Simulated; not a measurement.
# Single-point calculation of C2H5AlO

The run: single-point calculation of C2H5AlO. Method and program: RKS B3LYP-D4/def2-TZVPP.

The geometry comes from this level: PBE0-D4/def2-TZVP.

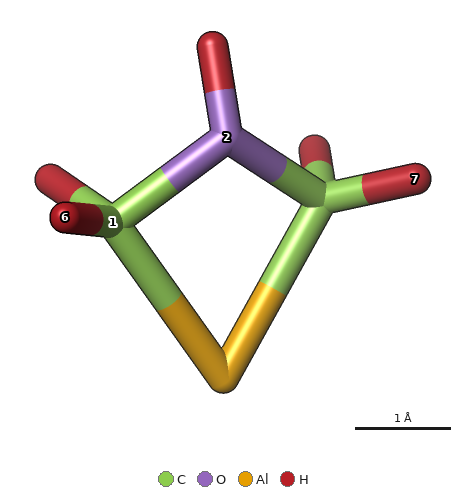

**Figure 1.** The structure (stick view, seen at a tilt; atoms are numbered from 1 in the order of the input). Sticks mark near contacts.

**The input**
```yaml
crystal:
  periodic: [false, false, false]
  atoms:
    - {symbol: C, position_ang: [-0.371387, 1.002255, -0.566924]}
    - {symbol: O, position_ang: [0.985922, 0.487774, -0.164411]}
    - {symbol: C, position_ang: [0.704093, -0.926591, 0.270490]}
    - {symbol: Al, position_ang: [-1.389776, -0.527763, 0.547544]}
    - {symbol: H, position_ang: [-0.451073, 0.861408, -1.651278]}
    - {symbol: H, position_ang: [-0.359295, 2.072122, -0.347865]}
    - {symbol: H, position_ang: [1.436140, -1.147949, 1.050141]}
    - {symbol: H, position_ang: [0.902836, -1.566791, -0.597067]}
    - {symbol: H, position_ang: [1.700608, 0.606004, -0.809949]}
basis:
  gaussian: {orbitals: def2-TZVPP}
hamiltonian: {xc: {name: B3LYP}, dispersion: d4}
```

Machine: 2 threads of Arm Neoverse V2, 23 GiB of memory available, shared host.

Run as:
```bash
dft run in.yaml --threads 2 --pin off --events-out ev --progress --plain --max-ram 4352MiB
```

**Log**
```
Functional definition: B3LYP
  name "B3LYP"
  cite "Stephens, Devlin, Chabalowski & Frisch, J. Phys. Chem. 98, 11623 (1994) doi:10.1021/j100096a001"
  cite "Becke, Phys. Rev. A 38, 3098 (1988) doi:10.1103/PhysRevA.38.3098"
  cite "Lee, Yang & Parr, Phys. Rev. B 37, 785 (1988) doi:10.1103/PhysRevB.37.785"
  cite "Vosko, Wilk & Nusair, Can. J. Phys. 58, 1200 (1980) doi:10.1139/p80-159"
  parameter a0 = 0.2
  parameter ax = 0.72
  parameter ac = 0.81
  exchange = (1 - a0 - ax)*slater_x + ax*b88_x + a0*exact_x
  correlation = (1 - ac)*vwn_rpa_c + ac*lyp_c
1099 factors; their error is unknown
mean field evaluation 1: about -10790.3117 eV, gradient 5.8e1 eV
mean field evaluation 2: about -10780.9654 eV, gradient 8.2e1 eV
mean field evaluation 4: about -10798.2393 eV, gradient 5.4e0 eV
mean field evaluation 8: about -10798.2929 eV, gradient 4.4e-1 eV
mean field evaluation 16: about -10798.2931 eV, gradient 3.6e-5 eV
mean field -10798.29314900 eV, -396.8299538797 hartree, gradient 3.5e-5 eV, S^2 0.000000; 0 other end points of the search recorded, 0 dependent functions left out
reference -10798.29339183 eV, -396.8299628035 hartree; 19, 19 occupied and 186, 186 virtual orbitals, 1099 factors
Total energy: -10798.57901974 eV, -396.8404594356 hartree
```

**Summary**

```tsv
quantity	value
outcome	converged
total energy	−10798.5790 eV
mean-field energy	−10798.2934 eV
dispersion energy	−0.2856 eV
SCF solution under orbital rotations	stable
wall time	2.4 s (CPU time 4.6 s)
peak memory	0.33 GiB
```
